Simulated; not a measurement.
# Sb_S in ZnS (F-43m), charge −1, part 2 of 2

How does the lattice of ZnS (F-43m) respond to Sb_S at charge −1, and which states lie at the filling edge? The model is a cell of 54 host atoms with 1 S taken out and 1 Sb put in.

Plane-wave PAW DFT, r2SCAN; relaxation and single points of a defect supercell at fixed charge in a uniform background.

So far: Starting point; Relaxation, r2SCAN.

## 3. Single point

Level of this step: plane-wave PAW DFT, r2SCAN; single point of a charged defect supercell on the structure relaxed with r2SCAN; PAW set soft_1.

Defect states can disperse in a cell of this size, so the energy is taken again at a 2×2×2 shifted mesh, on the relaxed structure. This run also reports how far each state near the gap is spread.

The sampling is now a 2×2×2 shifted mesh.

Input file qm1.point/input.yaml:

```yaml
crystal:
  checkpoint: "../qm1.relax.run"
  host: checkpoint
total_charge: -1
basis:
  ecutwfc: 500
  xc_grid: 2
hamiltonian:
  xc: r2scan
  pseudopotentials: { kind: paw, paw: { folder: soft_1 } }
kpoints:
  mp_grid: { grid: [2, 2, 2], shift: [0.5, 0.5, 0.5] }
scf:
  occupations: { method: fermi_dirac, width: 0.01 }
  max_iter: 60
output:
  forces: true
  eigenvalues: true
  charged_corrections:
    epsilon: 6.09
    static_epsilon: 9.21
    defect_position: [0.25, 0.583333, 0.583333]
  eigenstates: { localisation: true }
  populations: true
  band_densities: [{ bands: [v1, v1] }, { bands: [c1, c1] }]
  write_density: true
  write_potential: true
  volumetric_format: npy
  elf: true
checkpoint:
  read: "../qm1.relax.run"
  write: "../qm1.point.run"
  compress: false
  write_wavefunctions: false
  write_every: 100000
```

The run is started by

```sh
$ dft run input.yaml --threads 4 --pin off --max-ram 15073MiB --backend cpu --events-out ev --progress --plain --runs-dir out
```

Numbers of over 12 decimals in the logs are rounded to 6 here.

The log of the run:

```text
[...]
crystal.checkpoint: the structure is that of <dir>, a `relax` run, at its step 4: its result, under r2scan at a charge of -1 e; 54 atoms read, 0 with a starting moment; crystal.structure_sha256 for this input is
[...]
Crystal: 54 atoms, lattice volume = 1057.178 Å³
Basis set: ecut = 500 eV, 26813 PW (Γ), exchange–correlation on 180×180×180 points (8 copies of the dense FFT grid, shifted against one another)
Bands: 302, of which v1, the nominal top of the filled ones, is band 248 counted from 1 (247 counted from 0)
Symmetry: 1 space group operations
[...]
k-points: 4 of 8 (time reversal used)
[...]
Stability of the state it starts from, as read at its close in the unpolarized treatment: not read negative (Ritz values of 1 − χ₀K, real part plus size of imaginary part, from 1.0 to 1.8, by its mixing steps under no symmetry)
[...]
SCF iter   8: F=-119886.201410 eV  HF=-119886.201410 eV  |F-HF|=1.24e-7  |Δ(HF+E_count)|=   5.61e-8  Δρ=4.07e-6  dr2=9.97e-8  dr2_τ=2.89e-9  ethr=2.02e-11  ⟨swp⟩=22.5  Hψ=14672  notcnv=0
SCF 1 converged in 8 iterations: F = -119886.201410 eV  dr2 = 9.97e-8
[...]
SCF converged after 8 iterations
Free energy (F): -119886.201410 eV
[...]
Internal energy: -119886.201410 eV  (E = F + TS)
E sigma→0 (E₀):  -119886.201410 eV
Fermi energy:    7.860860 eV
[...]
--- Forces (eV/Å), atoms counted from 1 ---
  atom   1  Zn     0.02499513     0.02588140     0.02287998
  atom   2  S     -0.02687600    -0.02934158    -0.02460298
  [... 1 atom left out ...]
  atom   4  S     -0.01866477    -0.01343848    -0.01943177
  [... 3 atoms left out ...]
  atom   8  S     -0.02278832    -0.02241514    -0.01897428
  [... 1 atom left out ...]
  atom  10  Sb     0.02274857     0.00479860     0.02685466
  [... 1 atom left out ...]
  atom  12  S     -0.02636806    -0.02502109    -0.00842782
  [... 4 atoms left out ...]
  atom  17  Zn     0.05676960    -0.01005867     0.00390085
  [... 10 atoms left out ...]
  atom  28  S     -0.01140828    -0.03256520    -0.03517827
  atom  29  Zn    -0.00467791     0.06648079    -0.01047147
  [... 3 atoms left out ...]
  atom  33  Zn     0.00493594    -0.00549672     0.05434586
  [... 1 atom left out ...]
  atom  35  Zn     0.03481966     0.03521590     0.04014094
  [... 10 atoms left out ...]
  atom  46  S     -0.01756091    -0.01887050    -0.01291209
  [... 8 atoms left out ...]
  max |Σ_I F_I| component: 1.13e-3 eV/Å
--- Charged-cell corrections in eV (Makov–Payne, q = -1.000 e, ε = 6.090 of the electrons, 9.210 with the ions) ---
[...]
E_corr1          = +0.335193  (monopole, q²α_M/2εL)
  F Makov-Payne    = n/a  (the rows are of the electrons' constant alone; dft place-levels tells what screens the charge)
[...]
--- Band table (eV) ---
[...]
[... further k-points left out ...]
--- Löwdin populations: 54 sites ---
  site symbol       q [e]
     0     Zn     10.6793
     1      S      7.1463
  [... 1 atom left out ...]
     3      S      7.1414
  [... 3 atoms left out ...]
     7      S      7.1414
  [... 1 atom left out ...]
     9     Sb     16.5334
  [... 1 atom left out ...]
    11      S      7.1416
  [... 4 atoms left out ...]
    16     Zn     10.7145
  [... 10 atoms left out ...]
    27      S      7.1416
    28     Zn     10.7144
  [... 3 atoms left out ...]
    32     Zn     10.7143
  [... 1 atom left out ...]
    34     Zn     10.7172
  [... 10 atoms left out ...]
    45      S      7.1414
  [... 8 atoms left out ...]
  spilling = 0.010707 (of n_electrons = 496.000000)
--- Band densities, each state counted as filled ---
  window                                       electrons  max residual (eV)  cut levels
  bands: [v1, v1]                               2.000000             3.1e-9           0
  bands: [c1, c1]                               2.000000             2.7e-4           0
```

The job ended after 2.9 min (4 threads of Arm Neoverse V2, shared host; peak memory 7.3 GiB; 11 min of CPU time).

In the SCF lines HF is the Harris–Foulkes energy and dr2 the Hartree energy of the density residual, in eV; the loop may stop once dr2 is under the threshold and the program's other checks hold. Hψ counts applications of the Hamiltonian.

Under r2SCAN at a 2×2×2 shifted mesh the largest force component on this structure is 0.07 eV/Å.

From eigenstates.tsv, first k-point; energies on the run's zero. The participation number counts the atoms that a state is spread over, of 54; bands count from 0.

```csv
spin,band,energy (eV),occupation,participation,largest share on,share
both,242,5.190,2.00,35.7,S38,0.06
both,243,5.515,2.00,36.4,S54,0.04
both,244,5.515,2.00,36.4,S20,0.04
both,245,6.487,2.00,6.0,Sb10,0.34
both,246,6.791,2.00,6.6,Sb10,0.32
both,247,6.794,2.00,6.6,Sb10,0.32
both,248,8.922,0.00,50.3,Zn1,0.03
both,249,9.590,0.00,47.5,Zn39,0.03
both,250,9.774,0.00,44.3,Zn7,0.04
both,251,9.913,0.00,49.2,Zn35,0.04
both,252,9.920,0.00,49.2,Zn15,0.03
```

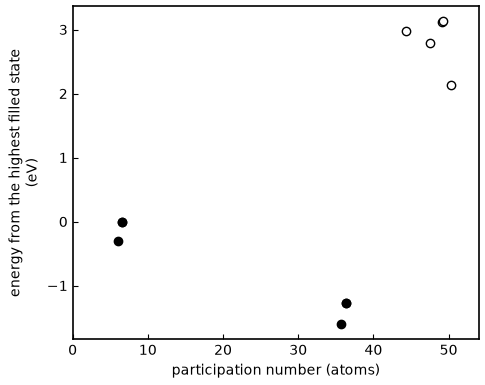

States next to the filling edge at the first k-point: energy against spread. Filled marks are occupied, open marks empty.

Under r2SCAN at the first k-point of a 2×2×2 shifted mesh, the highest filled state is spread over 7 of 54 atoms, and the lowest empty one, 2.13 eV above it, is spread over 50 of 54 atoms.

Löwdin populations of the atoms near the centre, and their excess over far atoms of the same element, which can also hold differences between inequivalent host sites (the log counts sites from 0):

```csv
atom,distance from the centre (Å),electrons,excess
Sb10,0.01,16.533,-
Zn35,2.44,10.717,0.041
Zn29,2.45,10.714,0.038
Zn17,2.46,10.714,0.038
Zn33,2.46,10.714,0.038
S4,3.86,7.141,-0.004
S46,3.86,7.141,-0.004
S8,3.86,7.141,-0.004
```

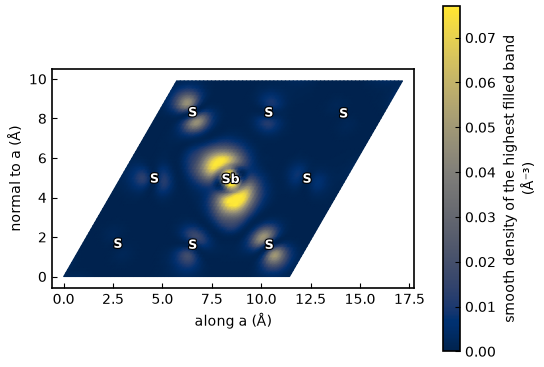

Smooth density of the highest filled band in the ac plane at fractional y = 0.583, through the centre, with atoms of S and Sb within 0.45 Å of it.

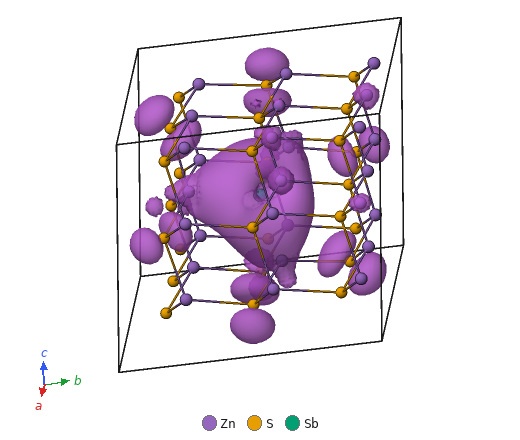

Surface of smooth density of the highest filled band = 0.009 Å⁻³, which holds about 70 % of the integral of its size.

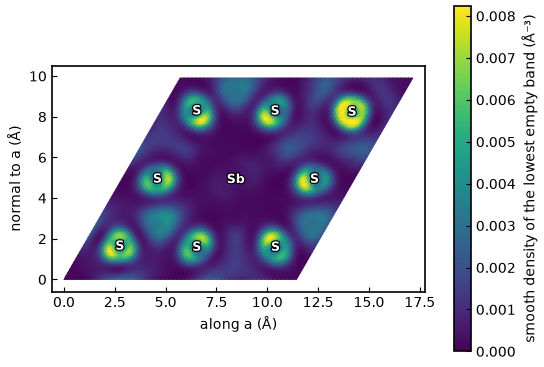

Smooth density of the lowest empty band in the ac plane at fractional y = 0.583, through the centre, with atoms of S and Sb within 0.45 Å of it.

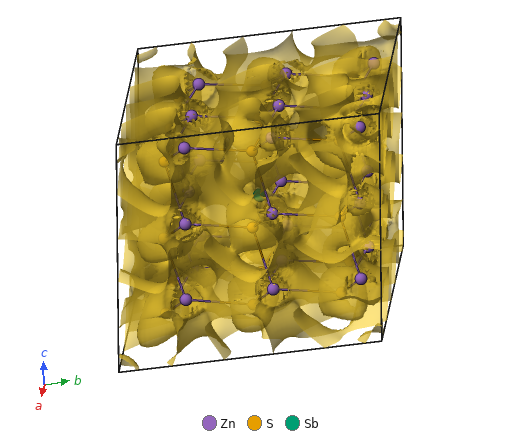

Surface of smooth density of the lowest empty band = 0.0018 Å⁻³, which holds about 70 % of the integral of its size.

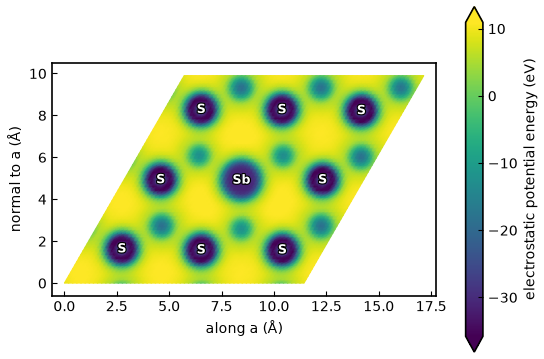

Electrostatic potential energy in the ac plane at fractional y = 0.583, through the centre, with atoms of S and Sb within 0.45 Å of it. With pseudopotentials it is smooth inside the atoms' cores, unlike the true potential.

From the caveats of place-levels on the r2SCAN run of this state at a 2×2×2 shifted mesh, each cut to its opening words:

- charge −1: its alignment with the host at atomic sites is doubtful: the mean over the far sites moves by +0.0895 eV from their farther parts to their nearer, more than [...]

## 4. What came out

| Property | Result |
| --- | --- |
| charge | −1 |
| total moment | none, the run has no spin polarisation |
| energy gained in the first finished relaxation of this state as set up | 1.15 eV, from the randomly displaced start |
| largest displacement from the ideal sites | 0.13 Å |
| neighbours of Sb10 | Zn 2.45, Zn 2.45, Zn 2.46, Zn 2.46, S 3.85, S 3.85, S 3.85, S 3.87, S 3.87, S 3.87, S 3.87, S 3.87, S 3.87, S 3.87 Å |
| correction by place-levels, image charge and alignment (r2SCAN) | 0.05 eV |
| move of Sb10 off its site | 0.01 Å |
| highest filled state at the first k-point | spread over 7 of 54 atoms |
| lowest empty state at the first k-point | 2.13 eV above it, spread over 50 of 54 atoms |

What this shows: At charge −1 the cell relaxes by 1.15 eV from its start (a figure that depends in part on that start) in its first finished relaxation; after the last one (r2SCAN) atoms stand up to 0.13 Å from the ideal sites; at the first k-point the highest filled state is spread over 7 of 54 atoms and the lowest empty one lies 2.13 eV above it. place-levels (r2SCAN) holds charge −1 at 0 μB, and puts (0/−1) at 1.16 eV above the valence top, with a gap of 2.70 eV. The energy fell by 1.155 eV from the randomly displaced start; against the sites as typed, Zn33 ends farthest off, by 0.13 Å, once the mean shift is taken out. Against a neutral run at the same places, place-levels reads the difference in charge as narrow (1.27 Å where it is widest against the cell, wide from 1.62 Å); the carrier so read can be that of either run. Keep in mind: r2SCAN makes the gap too small and tends to spread out bound carriers; spin–orbit coupling, which can matter with heavy atoms, is left out.

[Logs are printed without paths, hosts, clocks, repeated set-up lines and the standing remarks that a program may print on its own settings, such as how far it seeks lower states.]

[Hosts, paths, dates, database ids (printed as entryN), source tags and the programs' standing remarks are cut or masked in the printed files.]

[A defect's name tells the site on which it was built; relaxed atoms can leave that site.]

[For some hosts the program warned that the k-mesh of the response run may be too coarse for force constants and the static dielectric constant; such warnings are not shown here.]
